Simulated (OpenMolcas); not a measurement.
## Multiconfigurational calculation for Tc⁺

System: Tc⁺.
Method: state-averaged SS-CASPT2, IPEA shift 0.25, imaginary shift 0.1 hartree, closed shells 4s 4p correlated, active space 6 electrons in the shell 4d, basis ANO-RCC-VTZP, DKH2 scalar Hamiltonian, spin-orbit coupling by RASSI with atomic mean-field integrals (OpenMolcas).

**Results in brief**

| quantity | value |
| --- | --- |
| outcome | converged; degenerate states are split by up to 260 cm⁻¹ |
| lowest level | 4d⁶ ⁵D₄ |
| first excited level | 4d⁶ ⁵D₃, 826 cm⁻¹ |
| energy of the lowest spin-free term | −4282.64519 hartree |
| energy of the lowest spin-orbit level | −4282.64934 hartree |
| CASPT2 correlation energy | −0.4232 hartree |
| largest spread among components of a term | 260.5 cm⁻¹ |
| lowest reference weight | 0.892 |
| hardware | 1 CPU thread, shared host |
| wall time | 14 s |

**Remarks**

The components of ¹G, which symmetry makes degenerate, are split by 260 cm⁻¹ in CASPT2, and those of 7 more by over 50 cm⁻¹. This is an artefact; the levels of such states rest on averages and are uncertain by about as much. The run is of multi-state type; this report uses its single-state energies. Caveats: listed ground configuration lies outside the active space; only configurations of the active space are included.

**Input file**
```
&GATEWAY
Coord
1

Tc 0.0 0.0 0.0
Basis=ANO-RCC-VTZP
Group=XYZ
NoMove
AngMom=0.0 0.0 0.0
AMFI
&SEWARD
&RASSCF
FileOrb=start.orb
Symmetry=1
Spin=5
nActEl=6 0 0
Inactive=9 9
Ras2=5 0
CIRoot=5 5 1
SDav=5
CIMx=300
Iter=120 100
PrWF=0.3
OrbListing=Nothing
MaxOrb=0
Atom
>>> COPY $Project.JobIph JOB001
&RASSCF
FileOrb=start.orb
Symmetry=1
Spin=3
nActEl=6 0 0
Inactive=9 9
Ras2=5 0
CIRoot=45 45 1
SDav=45
CIMx=300
Iter=120 100
PrWF=0.3
OrbListing=Nothing
MaxOrb=0
Atom
>>> COPY $Project.JobIph JOB002
&RASSCF
FileOrb=start.orb
Symmetry=1
Spin=1
nActEl=6 0 0
Inactive=9 9
Ras2=5 0
CIRoot=50 50 1
SDav=50
CIMx=300
Iter=120 100
PrWF=0.3
OrbListing=Nothing
MaxOrb=0
Atom
>>> COPY $Project.JobIph JOB003
&RASSI
NrOfJobIphs=3 5 45 49
1 2 3 4 5
1 2 3 4 5 6 7 8 9 10 11 12 13 14 15 16 17 18 19 20 21 22 23 24 25 26 27
28 29 30 31 32 33 34 35 36 37 38 39 40 41 42 43 44 45
1 2 3 4 5 6 7 8 9 10 11 12 13 14 15 16 17 18 19 20 21 22 23 24 25 26 27
28 29 30 31 32 33 34 35 36 37 38 39 40 41 42 43 44 45 46 47 48 49
IphNames
JOB001
JOB002
JOB003
EJob
SpinOrbit
DIPRint=1.0
SOCoupling=1000.0
Subsets=2
MEES
Property=10
'ANGMOM' 1 'ANGMOM' 2 'ANGMOM' 3 'MLTPL  1' 1 'MLTPL  1' 2 'MLTPL  1' 3
'AMFI' 1 'AMFI' 2 'AMFI' 3 'MLTPL  2' 6
SOProperty=3
'ANGMOM' 1 'ANGMOM' 2 'ANGMOM' 3
>>> COPY JOB001 $Project.JobIph
&CASPT2
Multistate=5 1 2 3 4 5
Frozen=8 6
IPEA=0.25
Imaginary=0.1
MaxIter=60
WThr=0.0 0.3 0.05
PrWF=0.5
NoMix
>>> COPY JOB002 $Project.JobIph
&CASPT2
Multistate=45 1 2 3 4 5 6 7 8 9 10 11 12 13 14 15 16 17 18 19 20 21 22
23 24 25 26 27 28 29 30 31 32 33 34 35 36 37 38 39 40 41 42 43 44 45
Frozen=8 6
IPEA=0.25
Imaginary=0.1
MaxIter=60
WThr=0.0 0.3 0.05
PrWF=0.5
NoMix
>>> COPY JOB003 $Project.JobIph
&CASPT2
Multistate=49 1 2 3 4 5 6 7 8 9 10 11 12 13 14 15 16 17 18 19 20 21 22
23 24 25 26 27 28 29 30 31 32 33 34 35 36 37 38 39 40 41 42 43 44 45 46
47 48 49
Frozen=8 6
IPEA=0.25
Imaginary=0.1
MaxIter=60
WThr=0.0 0.3 0.05
PrWF=0.5
NoMix
```

The file start.orb holds starting orbitals from an earlier step. A driver script formed the levels outside the program, from RASSI's spin-orbit matrix and the CASPT2 energies (for multi-state variants, the effective Hamiltonian), averaged over the components of each term or state. The log and the time are those of the CASPT2 step.

**The program's output (extracts)**
```
--- CASPT2 ---
Orbital specifications:
      -----------------------

      Symmetry species                           1   2
                                                ag  au
      Frozen orbitals                            8   6
      Inactive orbitals                          1   3
      Active orbitals                            5   0
      Secondary orbitals                        22  23
      Deleted orbitals                           0   0
      Number of basis functions                 36  32
Type of calculation                        MS-CASPT2
      Fock operator                              state-specific
      IPEA shift                                 0.25
      Real shift                                 0.00
      Imaginary shift                            0.10
      The input orbitals will be transformed to quasi-canonical
Reference energy:       -4282.2220035227
      E2 (Non-variational):      -0.4227133399
      Shift correction:          -0.0003143213
      E2 (Variational):          -0.4230276612
      Total energy:           -4282.6450311839
      Residual norm:              0.0000001904
      Reference weight:           0.91506
      Contributions to the CASPT2 correlation energy
      Active & Virtual Only:         -0.1155381260
      One Inactive Excited:          -0.1955570033
      Two Inactive Excited:          -0.1116182106
Reference energy:       -4282.2220035227
      E2 (Non-variational):      -0.4228710485
      Shift correction:          -0.0003452764
      E2 (Variational):          -0.4232163249
      Total energy:           -4282.6452198477
      Residual norm:              0.0000004051
      Reference weight:           0.91450
      Contributions to the CASPT2 correlation energy
      Active & Virtual Only:         -0.1156999622
      One Inactive Excited:          -0.1955526964
      Two Inactive Excited:          -0.1116183898
::    CASPT2 Root  1     Total energy:  -4282.64503118
::    CASPT2 Root  2     Total energy:  -4282.64521985
::    CASPT2 Root  3     Total energy:  -4282.64520402
::    CASPT2 Root  4     Total energy:  -4282.64523612
::    CASPT2 Root  5     Total energy:  -4282.64523433
::    MS-CASPT2 Root  1     Total energy:  -4282.64525914
::    MS-CASPT2 Root  2     Total energy:  -4282.64524311
::    MS-CASPT2 Root  3     Total energy:  -4282.64523108
::    MS-CASPT2 Root  4     Total energy:  -4282.64516400
::    MS-CASPT2 Root  5     Total energy:  -4282.64502817
--- CASPT2 ---
Orbital specifications:
      -----------------------

      Symmetry species                           1   2
                                                ag  au
      Frozen orbitals                            8   6
      Inactive orbitals                          1   3
      Active orbitals                            5   0
      Secondary orbitals                        22  23
      Deleted orbitals                           0   0
      Number of basis functions                 36  32
Type of calculation                        MS-CASPT2
      Fock operator                              state-specific
      IPEA shift                                 0.25
      Real shift                                 0.00
      Imaginary shift                            0.10
      The input orbitals will be transformed to quasi-canonical
Reference energy:       -4282.1544394195
      E2 (Non-variational):      -0.4304423847
      Shift correction:          -0.0003087584
      E2 (Variational):          -0.4307511431
      Total energy:           -4282.5851905626
      Residual norm:              0.0000003373
      Reference weight:           0.91312
      Contributions to the CASPT2 correlation energy
      Active & Virtual Only:         -0.1180347820
      One Inactive Excited:          -0.2032319890
      Two Inactive Excited:          -0.1091756137
Reference energy:       -4282.1544394195
      E2 (Non-variational):      -0.4305148737
      Shift correction:          -0.0003137524
      E2 (Variational):          -0.4308286261
      Total energy:           -4282.5852680456
      Residual norm:              0.0000004375
      Reference weight:           0.91295
      Contributions to the CASPT2 correlation energy
      Active & Virtual Only:         -0.1181664598
      One Inactive Excited:          -0.2031540107
      Two Inactive Excited:          -0.1091944032
::    CASPT2 Root  1     Total energy:  -4282.58519056
::    CASPT2 Root  2     Total energy:  -4282.58526805
::    CASPT2 Root  3     Total energy:  -4282.58518200
::    CASPT2 Root  4     Total energy:  -4282.58524678
::    CASPT2 Root  5     Total energy:  -4282.58522289
::    CASPT2 Root  6     Total energy:  -4282.58524986
::    CASPT2 Root  7     Total energy:  -4282.58522618
::    CASPT2 Root  8     Total energy:  -4282.58528718
::    CASPT2 Root  9     Total energy:  -4282.58530219
::    CASPT2 Root 10     Total energy:  -4282.58529100
::    CASPT2 Root 11     Total energy:  -4282.58519078
::    CASPT2 Root 12     Total energy:  -4282.58435495
::    CASPT2 Root 13     Total energy:  -4282.58435404
::    CASPT2 Root 14     Total energy:  -4282.58435494
::    CASPT2 Root 15     Total energy:  -4282.58039321
::    CASPT2 Root 16     Total energy:  -4282.58079337
::    CASPT2 Root 17     Total energy:  -4282.58045787
::    CASPT2 Root 18     Total energy:  -4282.58079560
::    CASPT2 Root 19     Total energy:  -4282.58075123
::    CASPT2 Root 20     Total energy:  -4282.58096339
::    CASPT2 Root 21     Total energy:  -4282.58081800
::    CASPT2 Root 22     Total energy:  -4282.57464486
::    CASPT2 Root 23     Total energy:  -4282.57440379
::    CASPT2 Root 24     Total energy:  -4282.57450579
::    CASPT2 Root 25     Total energy:  -4282.57454860
::    CASPT2 Root 26     Total energy:  -4282.57432770
::    CASPT2 Root 27     Total energy:  -4282.57453466
::    CASPT2 Root 28     Total energy:  -4282.57449277
::    CASPT2 Root 29     Total energy:  -4282.57453162
::    CASPT2 Root 30     Total energy:  -4282.57446164
--- CASPT2 ---
Orbital specifications:
      -----------------------

      Symmetry species                           1   2
                                                ag  au
      Frozen orbitals                            8   6
      Inactive orbitals                          1   3
      Active orbitals                            5   0
      Secondary orbitals                        22  23
      Deleted orbitals                           0   0
      Number of basis functions                 36  32
Type of calculation                        MS-CASPT2
      Fock operator                              state-specific
      IPEA shift                                 0.25
      Real shift                                 0.00
      Imaginary shift                            0.10
      The input orbitals will be transformed to quasi-canonical
Reference energy:       -4282.1208294571
      E2 (Non-variational):      -0.4350583120
      Shift correction:          -0.0003336709
      E2 (Variational):          -0.4353919829
      Total energy:           -4282.5562214399
      Residual norm:              0.0000003546
      Reference weight:           0.91097
      Contributions to the CASPT2 correlation energy
      Active & Virtual Only:         -0.1200201158
      One Inactive Excited:          -0.2069241728
      Two Inactive Excited:          -0.1081140234
Reference energy:       -4282.1208294571
      E2 (Non-variational):      -0.4348044002
      Shift correction:          -0.0003266785
      E2 (Variational):          -0.4351310787
      Total energy:           -4282.5559605358
      Residual norm:              0.0000002400
      Reference weight:           0.91122
      Contributions to the CASPT2 correlation energy
      Active & Virtual Only:         -0.1197448185
      One Inactive Excited:          -0.2070455228
      Two Inactive Excited:          -0.1080140589
::    CASPT2 Root  1     Total energy:  -4282.55622144
::    CASPT2 Root  2     Total energy:  -4282.55596054
::    CASPT2 Root  3     Total energy:  -4282.55600754
::    CASPT2 Root  4     Total energy:  -4282.55608530
::    CASPT2 Root  5     Total energy:  -4282.55598895
::    CASPT2 Root  6     Total energy:  -4282.55606055
::    CASPT2 Root  7     Total energy:  -4282.55609019
::    CASPT2 Root  8     Total energy:  -4282.55603551
::    CASPT2 Root  9     Total energy:  -4282.55606292
::    CASPT2 Root 10     Total energy:  -4282.55605161
::    CASPT2 Root 11     Total energy:  -4282.55612650
::    CASPT2 Root 12     Total energy:  -4282.55588018
::    CASPT2 Root 13     Total energy:  -4282.55586327
::    CASPT2 Root 14     Total energy:  -4282.55605775
::    CASPT2 Root 15     Total energy:  -4282.55570238
::    CASPT2 Root 16     Total energy:  -4282.55580271
::    CASPT2 Root 17     Total energy:  -4282.55606876
::    CASPT2 Root 18     Total energy:  -4282.55669033
::    CASPT2 Root 19     Total energy:  -4282.55651040
::    CASPT2 Root 20     Total energy:  -4282.55550354
::    CASPT2 Root 21     Total energy:  -4282.55570701
::    CASPT2 Root 22     Total energy:  -4282.55576859
::    CASPT2 Root 23     Total energy:  -4282.54719190
::    CASPT2 Root 24     Total energy:  -4282.53670351
::    CASPT2 Root 25     Total energy:  -4282.53664395
::    CASPT2 Root 26     Total energy:  -4282.53664896
::    CASPT2 Root 27     Total energy:  -4282.53666941
::    CASPT2 Root 28     Total energy:  -4282.53664377
::    CASPT2 Root 29     Total energy:  -4282.52359104
::    CASPT2 Root 30     Total energy:  -4282.52341494
```

**Spin-orbit levels, grouped by J and assigned**

```tsv
Configuration	Level	E (cm⁻¹)	LS purity (%)	Landé g
4d⁶	⁵D₄	0	99	1.499
4d⁶	⁵D₃	826	99	1.499
4d⁶	⁵D₂	1,337	99	1.500
4d⁶	⁵D₁	1,664	99	1.500
4d⁶	⁵D₀	1,823	99	–
4d⁶	³P₂	13,070	97	1.492
4d⁶	³H₆	13,570	98	1.164
4d⁶	J = 4 (even, mixed)	13,580	49	0.983
4d⁶	³H₅	13,770	85	1.058
4d⁶	J = 4 (even, mixed)	14,740	55	1.055
4d⁶	³F₃	14,820	85	1.039
4d⁶	³F₂	15,190	98	0.672
4d⁶	³P₁	15,450	97	1.479
4d⁶	³P₀	16,000	89	–
4d⁶	³G₅	16,350	85	1.176
4d⁶	³G₄	17,080	82	1.060
4d⁶	³G₃	17,270	85	0.798
4d⁶	³D₂	19,390	95	1.169
4d⁶	³D₁	19,450	98	0.523
4d⁶	³D₃	19,610	98	1.330
4d⁶	¹I₆	20,600	98	1.003
4d⁶	¹G₄	21,010	92	1.004
4d⁶	¹S₀	22,980	89	–
4d⁶	¹D₂	24,970	94	1.005
4d⁶	¹F₃	27,450	95	1.005
4d⁶	³P₀	31,060	98	–
4d⁶	³P₁	31,680	100	1.500
4d⁶	³F₄	32,800	98	1.246
4d⁶	³F₂	32,810	99	0.670
4d⁶	³F₃	33,120	95	1.081
4d⁶	³P₂	33,240	98	1.493
4d⁶	¹G₄	37,500	98	1.004
4d⁶	¹D₂	48,530	100	1.000
```

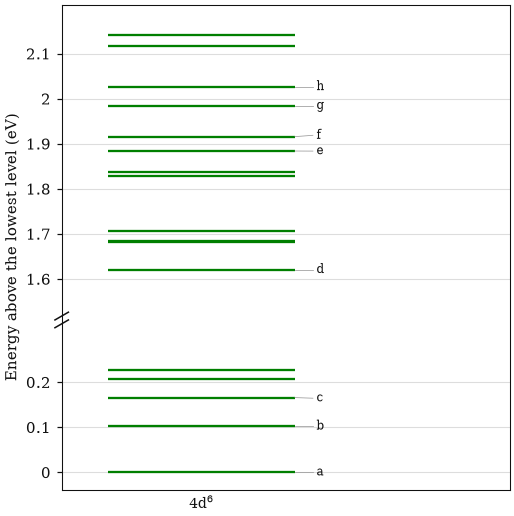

Fig. 1: The lowest computed levels of Tc II (Tc⁺), 8 of them lettered. a: 4d⁶ ⁵D₄ at 0; b: 4d⁶ ⁵D₃ at 0.102 eV; c: 4d⁶ ⁵D₂ at 0.166 eV; d: 4d⁶ ³P₂ at 1.62 eV; e: 4d⁶ ³F₂ at 1.88 eV; f: 4d⁶ ³P₁ at 1.92 eV; g: 4d⁶ ³P₀ at 1.98 eV; h: 4d⁶ ³G₅ at 2.03 eV.
